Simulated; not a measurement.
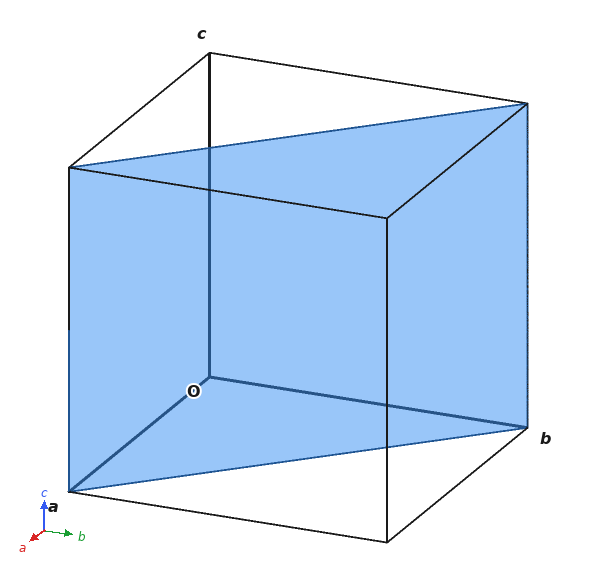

Every member of one family of equally spaced planes, hx + ky + lz = a whole number, that cuts the unit cell is shaded (one member passes through the origin O, touching the cell only at an edge or corner). Crystal: BaTe, a calculation's input that goes back to an entry of the Crystallography Open Database (an earlier step may have relaxed or displaced it). Geometry calculated from the standardised cell; symmetry tolerance 0.002 Å.

a = 7.065 Å, b = 7.065 Å, c = 7.065 Å, α = 90.00°, β = 90.00°, γ = 90.00°.

Question: Index the planes.

Answer: (1 1 0); the opposite sign names the same planes. The member next to the origin meets the axes a at 1, b at 1, c never.

Question: What is the spacing?

Answer: d = 4.996 Å.

Question: The space group is Fm-3m, No. 225. How many reflections hkl are equivalent to this one (itself included), and does it occur?

Answer: 12 reflections are equivalent in the Laue class m-3m. The reflection is systematically absent, by the centring.

Run time: the calculation behind this (2 atoms in its input) was stopped at its time limit after 31 min of wall time on one NVIDIA H100 GPU, with 2 threads of AMD EPYC 7R13 (Zen 3). The host was shared, so the time is rough. The program was a development build.
